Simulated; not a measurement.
Geometry relaxation, with input and output: C$_{3}$H$_{11}$Al (part 1 of 2)

C$_{3}$H$_{11}$Al, computed with RKS PBE0-D4/def2-TZVP.

The geometry is a transition state displaced along its imaginary mode. The reaction was set up to form Al1–C6 and H2–H5 and to break Al1–H2 and H5–C6 (atoms counted from 1 in the order of the input); sticks are drawn by distance alone. Figures and captions count atoms from 1; the log counts them from 0 in places.

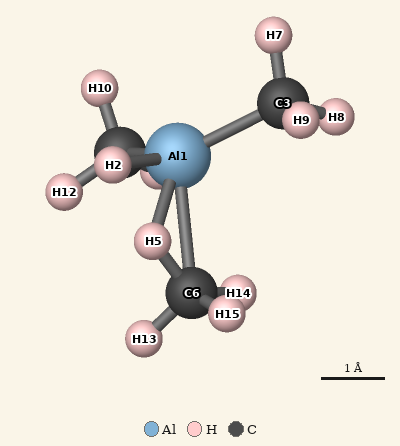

The input geometry (ball-and-stick view, seen at a tilt; atoms are numbered from 1 in the order of the input). Sticks mark near contacts.

Summary

- outcome: converged
- total energy: −9881.9188 eV
- mean-field energy: −9881.7138 eV
- dispersion energy: −0.2050 eV
- SCF solution under orbital rotations: stable
- largest force (length of the vector) at the end: 0.006 eV/Å
- dipole moment: 1.22 D
- hardware: 8 threads of Intel Xeon @ 2.90GHz, 31 GiB of memory available, shared host
- wall time: 17 s (CPU time 1.9 min)
- peak memory: 0.52 GiB

Input file
```yaml
crystal:
  periodic: [false, false, false]
  atoms:
    - {symbol: Al, position_ang: [0.310356, -0.228230, -0.364719]}
    - {symbol: H, position_ang: [1.470791, 0.813289, -0.848994]}
    - {symbol: C, position_ang: [0.988876, -1.573591, 0.887058]}
    - {symbol: C, position_ang: [-1.143377, -0.386411, -1.668078]}
    - {symbol: H, position_ang: [0.617486, 1.376151, 0.124112]}
    - {symbol: C, position_ang: [-0.179844, 1.586542, 0.886243]}
    - {symbol: H, position_ang: [1.449424, -2.372293, 0.296070]}
    - {symbol: H, position_ang: [0.227452, -2.033479, 1.518753]}
    - {symbol: H, position_ang: [1.768238, -1.159740, 1.530903]}
    - {symbol: H, position_ang: [-0.827673, -1.106702, -2.430285]}
    - {symbol: H, position_ang: [-2.088366, -0.742640, -1.254973]}
    - {symbol: H, position_ang: [-1.324973, 0.562368, -2.177761]}
    - {symbol: H, position_ang: [-0.668917, 2.461560, 0.456264]}
    - {symbol: H, position_ang: [-1.017130, 0.943193, 1.288540]}
    - {symbol: H, position_ang: [0.417758, 1.859881, 1.756866]}
basis:
  gaussian: {orbitals: def2-TZVP}
hamiltonian: {xc: pbe0, dispersion: d4}
relax: {f_tol: 0.005, max_steps: 200}
```

Command:
```bash
dft run in.yaml --threads 8 --pin off --events-out ev --progress --plain --max-ram 19148MiB
```

What the program printed
```
Functional definition: PBE0
  name "PBE0"
  cite "Adamo & Barone, J. Chem. Phys. 110, 6158 (1999) doi:10.1063/1.478522"
  cite "Perdew, Burke & Ernzerhof, Phys. Rev. Lett. 77, 3865 (1996) doi:10.1103/PhysRevLett.77.3865"
  parent pbe
  parameter a = 0.25
  parameter kappa = 0.804
  parameter beta = 0.06672455060314922
  exchange = (1 - a)*pbe_x(kappa = kappa, mu = beta*pi^2/3) + a*exact_x
  correlation = pbe_c(beta = beta)
1303 factors; their error is unknown
mean field evaluation 1: about -9866.2270 eV, gradient 8.1e1 eV
mean field evaluation 2: about -9862.1200 eV, gradient 8.4e1 eV
mean field evaluation 4: about -9880.8557 eV, gradient 1.9e0 eV
mean field evaluation 8: about -9880.8646 eV, gradient 1.8e-2 eV
mean field evaluation 16: about -9880.8624 eV, gradient 4.1e-5 eV
mean field -9880.86239495 eV, -363.1149955254 hartree, gradient 4.1e-5 eV, S^2 0.000000; 0 other end points of the search recorded, 0 dependent functions left out
the calculation of the forces begins
reference -9880.86243104 eV, -363.1149968516 hartree; 21, 21 occupied and 175, 175 virtual orbitals, 1303 factors
relax step   1: F+E_penalty+E_count = -9881.07711054 eV  Δ(F+E_penalty+E_count) = +0.000e0 eV  max|allowed force component| = 1.610e0 eV/Å  Δτ_max = 0.0000 Å  (26 SCF iters, accepted)
these checks for a lower state are left out or cut short: starts, cluster_reference, orbital_swaps, neighbouring_geometries, increment
1303 factors; their error is unknown
mean field -9881.20875463 eV, -363.1277240087 hartree, gradient 1.5e-5 eV, S^2 0.000000; 0 other end points of the search recorded, 0 dependent functions left out
[... from here on the field's lines of each further geometry are left out, up to the last ...]
relax step   2: F+E_penalty+E_count = -9881.42162956 eV  Δ(F+E_penalty+E_count) = -3.445e-1 eV  max|allowed force component| = 7.807e-1 eV/Å  Δτ_max = 0.1950 Å  (27 SCF iters, accepted)
relax step   3: F+E_penalty+E_count = -9881.68712495 eV  Δ(F+E_penalty+E_count) = -2.655e-1 eV  max|allowed force component| = 9.360e-1 eV/Å  Δτ_max = 0.2000 Å  (27 SCF iters, accepted)
relax step   4: F+E_penalty+E_count = -9881.85945289 eV  Δ(F+E_penalty+E_count) = -1.723e-1 eV  max|allowed force component| = 4.252e-1 eV/Å  Δτ_max = 0.1944 Å  (27 SCF iters, accepted)
relax step   5: F+E_penalty+E_count = -9881.84785422 eV  Δ(F+E_penalty+E_count) = +1.160e-2 eV  max|allowed force component| = 7.686e-1 eV/Å  Δτ_max = 0.1716 Å  (26 SCF iters, rejected (line search))
relax step   6: F+E_penalty+E_count = -9881.90296971 eV  Δ(F+E_penalty+E_count) = -4.352e-2 eV  max|allowed force component| = 1.062e-1 eV/Å  Δτ_max = 0.0837 Å  (28 SCF iters, accepted)
relax step   7: F+E_penalty+E_count = -9881.91608168 eV  Δ(F+E_penalty+E_count) = -1.311e-2 eV  max|allowed force component| = 1.390e-1 eV/Å  Δτ_max = 0.0925 Å  (28 SCF iters, accepted)
relax step   8: F+E_penalty+E_count = -9881.91694271 eV  Δ(F+E_penalty+E_count) = -8.610e-4 eV  max|allowed force component| = 9.061e-2 eV/Å  Δτ_max = 0.0466 Å  (28 SCF iters, accepted)
relax step   9: F+E_penalty+E_count = -9881.91847329 eV  Δ(F+E_penalty+E_count) = -1.531e-3 eV  max|allowed force component| = 2.359e-2 eV/Å  Δτ_max = 0.0352 Å  (30 SCF iters, accepted)
relax step  10: F+E_penalty+E_count = -9881.91864412 eV  Δ(F+E_penalty+E_count) = -1.708e-4 eV  max|allowed force component| = 1.213e-2 eV/Å  Δτ_max = 0.0127 Å  (30 SCF iters, accepted)
relax step  11: F+E_penalty+E_count = -9881.91869948 eV  Δ(F+E_penalty+E_count) = -5.536e-5 eV  max|allowed force component| = 6.625e-3 eV/Å  Δτ_max = 0.0104 Å  (29 SCF iters, accepted)
relax step  12: F+E_penalty+E_count = -9881.91874150 eV  Δ(F+E_penalty+E_count) = -4.201e-5 eV  max|allowed force component| = 7.695e-3 eV/Å  Δτ_max = 0.0142 Å  (29 SCF iters, accepted)
relax step  13: F+E_penalty+E_count = -9881.91875778 eV  Δ(F+E_penalty+E_count) = -1.628e-5 eV  max|allowed force component| = 8.019e-3 eV/Å  Δτ_max = 0.0079 Å  (29 SCF iters, accepted)
the calculation of the forces begins
reference -9881.71384363 eV, -363.1462856871 hartree; 21, 21 occupied and 175, 175 virtual orbitals, 1303 factors
relax step  14: F+E_penalty+E_count = -9881.91877090 eV  Δ(F+E_penalty+E_count) = -1.312e-5 eV  max|allowed force component| = 3.799e-3 eV/Å  Δτ_max = 0.0074 Å  (29 SCF iters, accepted)
```

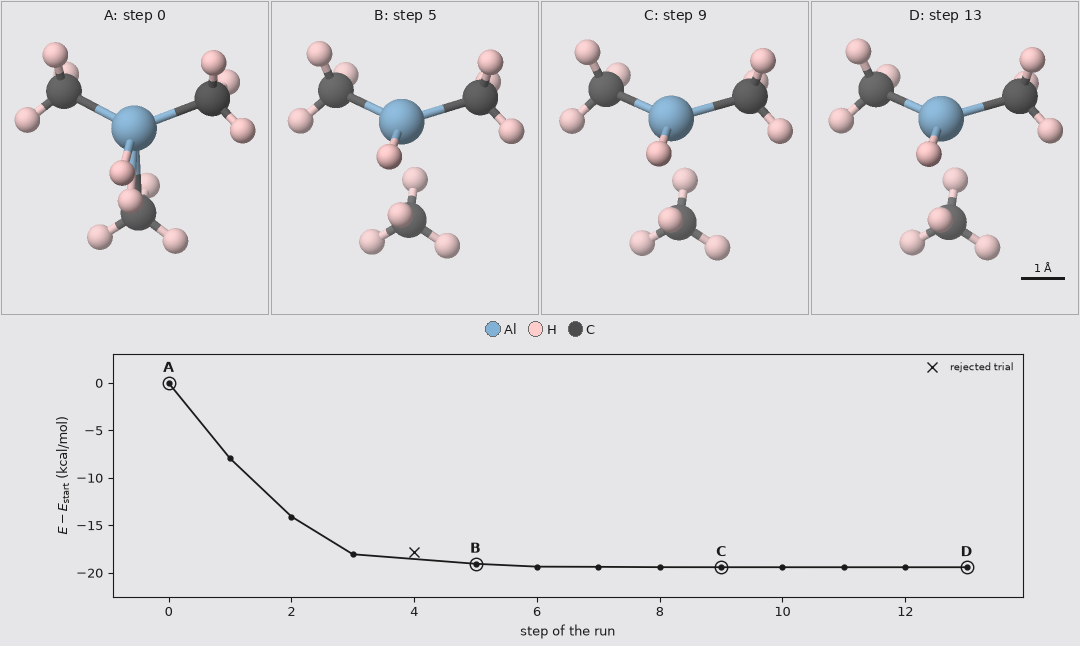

Frames of the relaxation (ball-and-stick view, seen at a tilt) above the curves, on which the letters mark them (the first geometry is step 0 here and step 1 in the log).

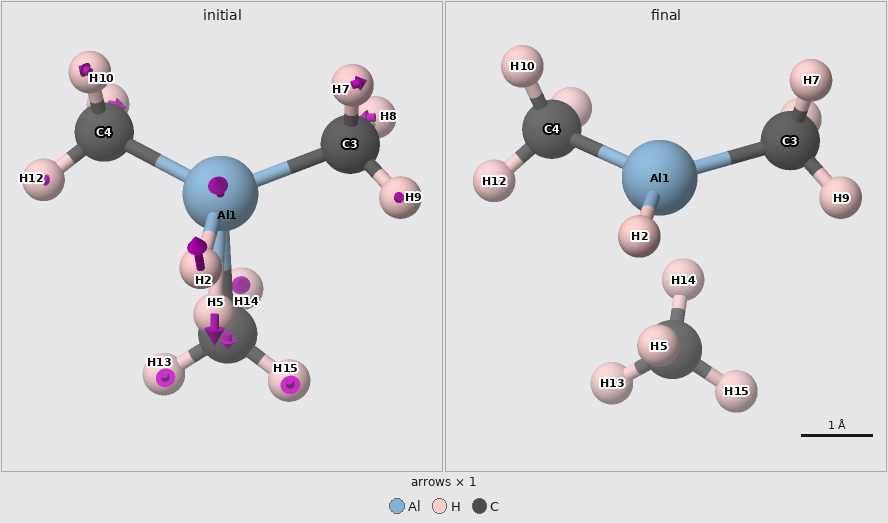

Before (left) and after (right) the relaxation, at one scale (ball-and-stick view, seen at a tilt). The pink arrows give the displacements, at true length. The atom that moves furthest after the best rigid fit is H2 (0.71 Å). Largest moves by element: H 0.71 Å, Al 0.50 Å, C 0.25 Å. Among the contacts that change: Al1–H5 1.705 → 2.437 Å, Al1–C6 2.258 → 2.933 Å, C6–H14 1.130 → 1.092 Å, Al1–H2 1.633 → 1.597 Å. Bonds break: Al1–C6 (2.26 → 2.93 Å), Al1–H5 (1.71 → 2.44 Å). Among the angles that change: H5–C6–H14 131.4° → 112.6°, C3–Al1–C4 128.8° → 122.1°, H5–C6–H13 101.6° → 108.2°. The energy falls by 19.4 kcal/mol in 13 geometry steps. Largest force component: 1.6 eV/Å at the start, 0.0038 eV/Å at the end. The line search rejected the trial step at point 4 (counted from 0) and went back. (Atoms are counted from 1 in the order of the input.)

```
1303 factors; their error is unknown
mean field -9881.71380533 eV, -363.1462842798 hartree, gradient 2.3e-5 eV, S^2 0.000000; 1 other end points of the search recorded, 0 dependent functions left out
the calculation of the forces begins
reference -9881.71384363 eV, -363.1462856871 hartree; 21, 21 occupied and 175, 175 virtual orbitals, 1303 factors
Total energy: -9881.91880919 eV, -363.1538180327 hartree
Atom 0 at     0.613677    -0.421083    -0.705946 Å, force    -0.000746    -0.001597    -0.000360 eV/Å
Atom 1 at     1.823312     0.419000    -1.323110 Å, force     0.000074     0.000989     0.000489 eV/Å
Atom 2 at     0.971053    -1.599551     0.815231 Å, force    -0.000048    -0.000840    -0.000142 eV/Å
Atom 3 at    -1.094932    -0.443849    -1.660136 Å, force    -0.000530     0.000120     0.000190 eV/Å
Atom 4 at     0.605436     1.788490     0.322516 Å, force    -0.001431    -0.000775     0.001348 eV/Å
Atom 5 at    -0.235251     1.789128     1.025661 Å, force     0.003589     0.003132    -0.003799 eV/Å
Atom 6 at     1.468160    -2.514713     0.471927 Å, force    -0.001112     0.001635     0.000259 eV/Å
Atom 7 at     0.062736    -1.908014     1.340486 Å, force     0.001014     0.000286    -0.000967 eV/Å
Atom 8 at     1.644091    -1.135990     1.542591 Å, force    -0.000518    -0.000797    -0.000234 eV/Å
Atom 9 at    -1.033539    -1.117192    -2.523453 Å, force     0.000231     0.000760     0.001711 eV/Å
Atom 10 at    -1.925980    -0.793813    -1.041297 Å, force     0.001427     0.000200    -0.000869 eV/Å
Atom 11 at    -1.356287     0.542470    -2.054853 Å, force    -0.000158    -0.001267     0.000147 eV/Å
Atom 12 at    -0.933102     2.567219     0.720675 Å, force    -0.000365    -0.000398     0.000763 eV/Å
Atom 13 at    -0.764871     0.834209     1.048592 Å, force    -0.000915    -0.001422     0.000722 eV/Å
Atom 14 at     0.155598     1.993587     2.021114 Å, force    -0.000510    -0.000026     0.000741 eV/Å
Dipole moment:    -0.157020     0.095269     0.175134 e Å
```

Trajectory as extended XYZ (Å, eV, eV/Å), 14 frames, from step=1 to step=14
```
15
Properties=species:S:1:pos:R:3:forces:R:3 step=1 energy=-9881.07711
Al    0.3104   -0.2282   -0.3647    0.4993  -0.6960  -0.7393
H     1.4708    0.8133   -0.8490    0.4613  -0.5739  -0.6507
C     0.9889   -1.5736    0.8871   -0.1698   0.0991  -0.0779
C    -1.1434   -0.3864   -1.6681    0.0589  -0.0367   0.2014
H     0.6175    1.3762    0.1241   -0.0801   0.2056   0.1609
C    -0.1798    1.5865    0.8862   -1.5569   0.6590   1.6097
H     1.4494   -2.3723    0.2961    0.0133  -0.0386   0.0352
H     0.2275   -2.0335    1.5188   -0.0389  -0.0551   0.0578
H     1.7682   -1.1597    1.5309    0.0120   0.0069   0.0268
H    -0.8277   -1.1067   -2.4303   -0.0430  -0.0056  -0.0299
H    -2.0884   -0.7426   -1.2550   -0.0808  -0.0293   0.0028
H    -1.3250    0.5624   -2.1778   -0.0176   0.0267  -0.0103
H    -0.6689    2.4616    0.4563    0.0021   0.1076   0.1402
H    -1.0171    0.9432    1.2885    1.0207   0.1768  -0.7714
H     0.4178    1.8599    1.7569   -0.0805   0.1535   0.0449
15
Properties=species:S:1:pos:R:3:forces:R:3 step=2 energy=-9881.42163
Al    0.3543   -0.2291   -0.4018    0.5502  -0.6940  -0.7807
H     1.5683    0.7065   -0.9798   -0.0112  -0.3553  -0.1557
C     0.9836   -1.5706    0.8811   -0.1672   0.0824   0.0328
C    -1.1385   -0.3891   -1.6617   -0.0420   0.0098   0.1852
H     0.5915    1.4147    0.1636   -0.3780   0.2788   0.4441
C    -0.2125    1.6213    0.9297   -0.2758   0.5249   0.4763
H     1.4477   -2.3787    0.3050    0.0105  -0.0229   0.0121
H     0.2182   -2.0264    1.5141   -0.0221  -0.0026   0.0043
H     1.7616   -1.1590    1.5299    0.0077  -0.0040   0.0189
H    -0.8385   -1.1080   -2.4322   -0.0168  -0.0070  -0.0202
H    -2.0840   -0.7432   -1.2434   -0.0100  -0.0086   0.0170
H    -1.3256    0.5597   -2.1716   -0.0161   0.0104  -0.0103
H    -0.7063    2.4925    0.5009   -0.0764   0.0807   0.1659
H    -1.0008    0.9187    1.2636    0.5819  -0.0052  -0.4885
H     0.3810    1.8906    1.8027   -0.1346   0.1127   0.0989
15
Properties=species:S:1:pos:R:3:forces:R:3 step=3 energy=-9881.68713
Al    0.4590   -0.2497   -0.4987   -0.5593  -0.9360   0.0319
H     1.6108    0.5976   -1.0659    0.7910   0.3328  -0.5056
C     0.9632   -1.5596    0.8789   -0.0131   0.0528  -0.0053
C    -1.1377   -0.3900   -1.6384    0.0225   0.0335   0.0377
H     0.6273    1.5284    0.1866   -0.3977   0.0895   0.3727
C    -0.1958    1.6586    0.9332    0.0212   0.2332   0.0926
H     1.4866   -2.3716    0.3562   -0.0222  -0.0154   0.0762
H     0.1409   -2.0156    1.4413    0.0387   0.0594  -0.0747
H     1.6801   -1.1453    1.5987   -0.0719  -0.0305  -0.0628
H    -0.8694   -1.0617   -2.4651   -0.0784   0.0161   0.0081
H    -2.0371   -0.8018   -1.1674    0.0999   0.0254  -0.0015
H    -1.4024    0.5710   -2.0969    0.0228  -0.0836   0.0509
H    -0.7610    2.5102    0.5533   -0.0856  -0.0416   0.1466
H    -0.8915    0.8215    1.1272    0.4015   0.2607  -0.2143
H     0.3272    1.9080    1.8570   -0.1695   0.0037   0.0477
```
